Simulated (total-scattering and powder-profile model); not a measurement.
# Lines and peaks in the powder pattern of MoSi₂

MoSi₂ in the tetragonal space group I4/mmm; a = 3.200 Å and c = 7.861 Å. The scan is simulated, not measured: kinematic lines for neutrons of 1.494 Å (nuclear scattering alone), an instrument's peak width, a microstrain of 0.05 %, a background and counting noise; each point is the mean of three steps.

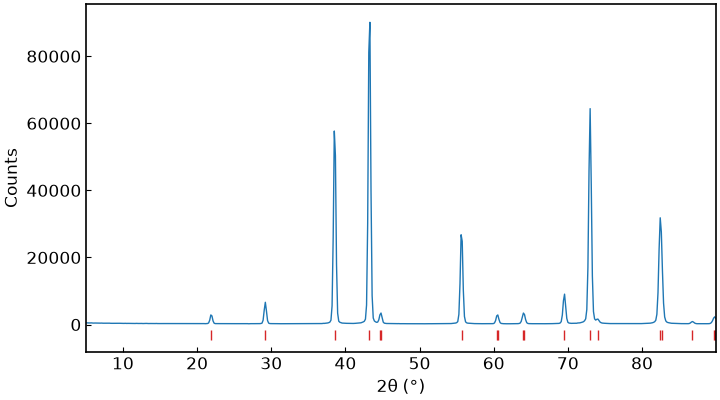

The ticks mark the lines that reach 0.4 % of the strongest. Of the eight that reach 3 % of the strongest, seven form maxima of their own and one merges with a neighbour. The highest peak, at 43.24°, is (103) with d = 2.027 Å.
